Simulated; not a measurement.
**Run report: AlIn$_{5}$N$_{6}$, single-point calculation**

System: AlIn$_{5}$N$_{6}$ (Pm, 12 atoms in the cell).
Method: DFT, PBE, plane waves, PAW, no spin polarisation.

The structure was made by a generator, so it may or may not be a known phase.

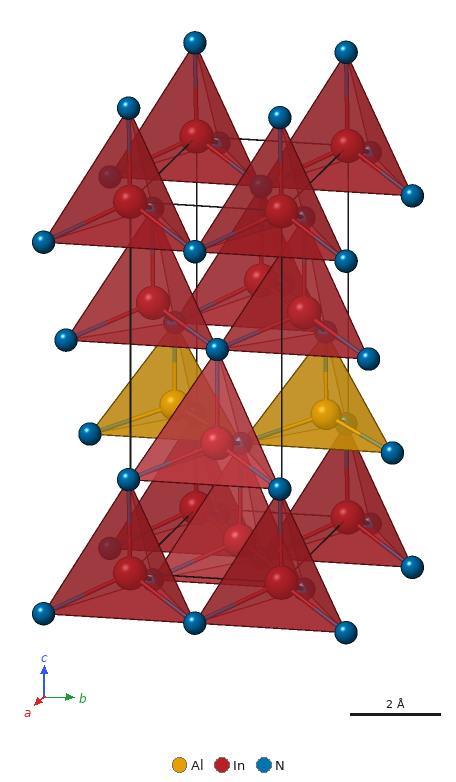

The structure as given in the input (polyhedral view of the cell of the calculation, seen slightly off an axis; polyhedra are completed across the faces of the cell). An atom can appear more than once, as a periodic image.

Summary

| quantity | value |
| --- | --- |
| outcome | converged |
| space group (tolerance 0.01 Å) | Pm (6) |
| electrons treated | 98 |
| free energy | −30831.6996 eV |
| Fermi energy | 9.376 eV |
| gap on the k-point mesh | 0.02 eV by band count, under the smearing |
| pressure | 0.03 GPa |
| largest force (length of the vector) | 0.013 eV/Å |
| hardware | 4 threads of AMD EPYC (Zen 3), 189 GiB of memory available, shared host |
| wall time | 90 s (CPU time 5.8 min) |
| peak memory | 1.3 GiB |

Notes

Settings chosen away from the usual ones: scf.occupations.method set to fermi_dirac (from gaussian); scf.occupations.width set to 0.15 (from 0.1); scf.lower_state_search set to light.

Input file
```yaml
crystal:
  lattice:
    - [6.0562558926, 0.0, -7.50541e-05]
    - [0.0, 3.4840862379, 0.0]
    - [-0.0038058751, 0.0, 8.5655469639]
  atoms:
    - { symbol: Al, position: [0.3314247743, 0.0, 0.3346923553] }
    - { symbol: In, position: [0.005331116, 0.0, 0.0003783644] }
    - { symbol: In, position: [0.4947030267, 0.5, 0.0118881348] }
    - { symbol: In, position: [0.1718712738, 0.5, 0.6545631882] }
    - { symbol: In, position: [0.8328291207, 0.5, 0.3331162996] }
    - { symbol: In, position: [0.6605275011, 0.0, 0.6677180683] }
    - { symbol: "N", position: [0.4717675455, 0.5, 0.2685663732] }
    - { symbol: "N", position: [0.0292722718, 0.0, 0.2565144032] }
    - { symbol: "N", position: [0.831490065, 0.5, 0.5845867806] }
    - { symbol: "N", position: [0.664838252, 0.0, 0.9229249036] }
    - { symbol: "N", position: [0.3355117474, 0.0, 0.5573649465] }
    - { symbol: "N", position: [0.1704333058, 0.5, 0.9076861822] }
basis:
  ecutwfc: 420
kpoints:
  mp_grid: { grid: [6, 12, 6] }
hamiltonian:
  xc: pbe
scf:
  occupations: { method: fermi_dirac, width: 0.15 }
  lower_state_search: light
output:
  forces: true
  eigenvalues: true
  stress: true
```

Command:
```bash
dft run input.yaml --threads 4 --pin off --max-ram 8192MiB --backend cpu --events-out ev --progress --plain --runs-dir out
```

The program's output
```
band count auto-derived: 62 (N_el = 98.0; filled up to band 49; 61 by the electrons, moments and atoms)
Engine: dft, x86_64-unknown-linux-gnu
Pseudopotentials: kind: paw
Pseudopotential: Al, paw, valence charge 3, recommended cutoff 420 eV (normal), Al.paw
Pseudopotential: In, paw, valence charge 13, recommended cutoff 420 eV (normal), In.paw
Pseudopotential: N, paw, valence charge 5, recommended cutoff 420 eV (normal), N.paw
Functional definition: PBE
  parameter kappa = 0.804
  parameter beta = 0.06672455060314922
  exchange = pbe_x(kappa = kappa, mu = beta*pi^2/3)
  correlation = pbe_c(beta = beta)
Crystal: 12 atoms, lattice volume = 180.737 Å³
Basis set: ecut = 420 eV, 3559 PW (Γ), exchange–correlation on 90×48×120 points (8 copies of the dense FFT grid, shifted against one another)
Bands: 62, of which v1, the nominal top of the filled ones, is band 49 counted from 1 (48 counted from 0)
Symmetry: 2 space group operations
Space group: Pm (ITA 6), of the structure as read, at distance tolerance 5.7e-5 Å
k-points: 140 of 432 (time reversal used)
Non-local potential: Al, projectors of the file, l = 0: 2, l = 1: 2, l = 2: 1
Non-local potential: In, projectors of the file, l = 0: 2, l = 1: 2, l = 2: 2, l = 3: 2
Non-local potential: N, projectors of the file, l = 0: 2, l = 1: 2, l = 2: 1
PAW form: soft (Blöchl's): semilocal exchange-correlation on the pseudo side does not see the compensation charge
PAW one-centre angular grid: Al, 110 points (default); XC on 64 Gauss nodes
PAW one-centre angular grid: In, 590 points (default); XC on 64 Gauss nodes
PAW one-centre angular grid: N, 110 points (default); XC on 64 Gauss nodes
Initial density: superposition of atomic densities (neutral atoms: chi_scale 0, normalization atom), corrected by the library's trained network
Initial wavefunctions: pseudopotential atomic-orbital guess
Functional: x = pbe(κ = 0.804, μ = 0.2195149727645171), c = pbe(β = 0.06672455060314922)
SCF iter   1: F=—  HF=-30831.700936 eV  |F-HF|=—  |Δ(HF+E_count)|=         —  Δρ=2.71e-3  dr2=1.95e-2  ethr=1.77e-3  ⟨swp⟩=7.8  Hψ=35166  notcnv=0  defer=38
preconditioner: auto → Resta (q_TF=auto, 2.464 Å⁻¹)  ε∞=4.4  [insulator: Δε(μ)=0.482 eV  Ē_g=14.761 eV  σ=0.150 eV  W_gap=0.50  n_scr=48 (ndim 8)  ℏωp=27.3 eV  f_vac=0.001  D(μ)=0.14/eV (n_scr^D=0)  ε∞_Penn≈4.4]
SCF iter   2: F=—  HF=-30831.700023 eV  |F-HF|=—  |Δ(HF+E_count)|=   9.12e-4  Δρ=1.24e-3  dr2=4.25e-3  ethr=1.99e-5  ⟨swp⟩=2.8  Hψ=16735  notcnv=0  defer=39
SCF iter   3: F=—  HF=-30831.699712 eV  |F-HF|=—  |Δ(HF+E_count)|=   3.12e-4  Δρ=2.64e-4  dr2=1.80e-4  ethr=4.33e-6  ⟨swp⟩=2.0  Hψ=10733  notcnv=0  defer=39
SCF iter   4: F=—  HF=-30831.699723 eV  |F-HF|=—  |Δ(HF+E_count)|=   1.12e-5  Δρ=7.98e-5  dr2=1.72e-5  ethr=1.83e-7  ⟨swp⟩=2.4  Hψ=15228  notcnv=0  defer=39
SCF iter   5: F=—  HF=-30831.699631 eV  |F-HF|=—  |Δ(HF+E_count)|=   9.22e-5  Δρ=2.75e-5  dr2=1.31e-6  ethr=1.75e-8  ⟨swp⟩=2.0  Hψ=14971  notcnv=0  defer=39
SCF iter   6: F=-30831.699632 eV  HF=-30831.699632 eV  |F-HF|=1.65e-8  |Δ(HF+E_count)|=   9.17e-7  Δρ=5.45e-6  dr2=6.67e-8  ethr=1.02e-10  ⟨swp⟩=10.3  Hψ=42562  notcnv=0
SCF 1 converged in 6 iterations: F = -30831.699632 eV  dr2 = 6.67e-8
  greatest PAW one-centre occupation: 0.984 electrons in one spin orbital (limit 2), on the In atom at site 5 (counted from 0), in its partial waves of l = 2
SCF converged after 6 iterations
Free energy (F): -30831.699632 eV
Harris-Foulkes:  -30831.699632 eV  (|F-HF|=1.65e-8)
Internal energy: -30831.683650 eV  (E = F + TS)
E sigma→0 (E₀):  -30831.691641 eV
Entropy (-TS):   -0.015981 eV (-1.332 meV/atom)
Fermi energy:    9.375926 eV
--- Per-component energies (eV) ---
  E_band       = -34.246154
  E_kinetic    = 2018.266878
  E_local      = -6944.148019  (includes V_loc(G=0)·N_el)
  E_nonlocal   = 2129.151466
  E_hartree    = 2697.813824
  E_xc         = -1471.283173
  E_vxc        = -977.654310  (∫ρ·V_xc dr)
  E_paw        = -22018.792077  (= ΣΔE_a)
  E_vpaw       = -1655.488784  (= ΣTr[D̂ρ^β])
  E_aug_tail   = 0.000678  (compensation charges beyond the density's cutoff)
  E_ewald      = -7242.693228
  E_smearing   = -0.015981  (= −TS)
  E_closure    = 0.000000  (closes the sum)
  Σ components = -30831.699632   (vs F -30831.699632, Δ=0.00e0)
--- Forces (eV/Å), atoms counted from 1 ---
  atom   1  Al    -0.00112359     0.00000000    -0.00558520
  atom   2  In     0.00161598     0.00000000     0.00475465
  atom   3  In    -0.00105341     0.00000000     0.00425735
  atom   4  In     0.00178228     0.00000000    -0.00252431
  atom   5  In     0.00206585     0.00000000    -0.00522693
  atom   6  In    -0.00391743     0.00000000    -0.00042263
  atom   7  N     -0.00975410    -0.00000000     0.00838661
  atom   8  N      0.01036784    -0.00000000     0.00726712
  atom   9  N      0.00039293    -0.00000000     0.00000585
  atom  10  N      0.00002355    -0.00000000    -0.00130987
  atom  11  N      0.00056608    -0.00000000    -0.00975209
  atom  12  N     -0.00098403    -0.00000000     0.00020363
  max |Σ_I F_I| component: 5.42e-5 eV/Å
--- Stress (GPa, compression-positive) ---
        0.008865       0.000000      -0.005310
        0.000000       0.015367       0.000000
       -0.005310       0.000000       0.060209
  P = ⅓ Tr σ = 0.0281 GPa (0.281 kbar)
--- Band table (eV; the first three rows and the last of 140) ---
  k-point 0: bands = ["-5.8785", "-5.8193", "-5.7142", "-5.6221", "-5.4161", "-5.2662", "-4.4567", "-4.4441", "-4.4276", "-4.3699", "-4.3692", "-4.3502", "-4.3373", "-4.3228", "-4.2621", "-4.2499", "-4.2320", "-4.1533", "-4.1010", "-4.0865", "-4.0768", "-4.0646", "-4.0375", "-4.0319", "-4.0040", "-3.9702", "-3.4238", "-3.2153", "-2.8925", "-2.3487", "-2.1411", "3.5274", "3.6025", "3.8965", "4.1590", "4.5173", "6.5605", "6.6171", "6.9058", "7.0535", "7.4631", "7.8163", "7.9384", "8.2359", "8.3894", "8.4183", "8.7241", "8.8358", "8.8690", "8.9204", "11.7190", "11.8419", "12.0239", "13.1819", "13.5157", "14.6159", "14.9959", "15.3014", "15.8619", "16.3643", "17.0841", "17.9158"]
  k-point 1: bands = ["-5.8795", "-5.8213", "-5.7072", "-5.6267", "-5.4135", "-5.2597", "-4.4407", "-4.4363", "-4.4241", "-4.3769", "-4.3726", "-4.3455", "-4.3374", "-4.3154", "-4.2707", "-4.2372", "-4.2319", "-4.1607", "-4.1058", "-4.0840", "-4.0787", "-4.0675", "-4.0353", "-4.0266", "-4.0040", "-3.9707", "-3.6526", "-3.0073", "-2.8964", "-2.3315", "-2.1470", "3.3327", "3.6825", "3.8402", "3.9742", "5.0505", "6.4692", "6.5870", "6.5985", "7.3784", "7.4312", "7.8561", "7.9389", "8.1419", "8.2261", "8.4143", "8.4687", "8.8424", "8.8991", "9.4091", "11.4600", "12.0543", "12.0714", "12.8801", "13.5303", "14.7053", "15.0526", "15.3424", "15.9166", "16.4503", "17.1112", "18.0108"]
  k-point 2: bands = ["-5.8815", "-5.8246", "-5.6911", "-5.6386", "-5.4092", "-5.2454", "-4.4308", "-4.4184", "-4.3944", "-4.3870", "-4.3774", "-4.3378", "-4.3262", "-4.2958", "-4.2756", "-4.2412", "-4.2067", "-4.1753", "-4.1180", "-4.0817", "-4.0816", "-4.0706", "-4.0314", "-4.0194", "-4.0042", "-3.9715", "-3.9241", "-2.9075", "-2.8052", "-2.2897", "-2.1603", "3.1805", "3.2976", "4.0382", "4.0844", "5.7198", "6.2137", "6.3917", "6.6524", "7.2305", "7.4067", "7.8031", "7.8940", "8.0000", "8.2336", "8.4620", "8.5624", "8.8059", "8.8453", "9.9969", "11.0536", "12.1294", "12.3382", "12.5377", "13.2856", "14.8957", "15.1116", "15.4636", "15.9973", "16.6725", "17.2086", "18.0679"]
  k-point 139: bands = ["-5.8948", "-5.8392", "-5.8146", "-5.6948", "-5.5272", "-5.1167", "-4.3998", "-4.3937", "-4.3605", "-4.3310", "-4.2976", "-4.2714", "-4.2671", "-4.2091", "-4.1821", "-4.1650", "-4.1564", "-4.1329", "-4.1222", "-4.0543", "-4.0518", "-4.0142", "-3.9943", "-3.9831", "-3.9601", "-3.0503", "-2.6257", "-2.4363", "-2.2347", "-2.1995", "-2.0653", "3.1490", "3.2208", "4.1289", "4.1618", "4.2007", "4.2847", "6.0057", "6.0424", "6.2467", "6.4106", "6.7349", "7.0995", "7.1402", "7.1575", "7.8680", "8.0435", "8.1355", "8.2266", "11.9576", "12.1248", "12.4494", "12.5232", "12.8375", "12.9155", "14.6755", "14.9140", "15.1094", "15.2247", "16.0109", "16.8834", "17.4778"]
```
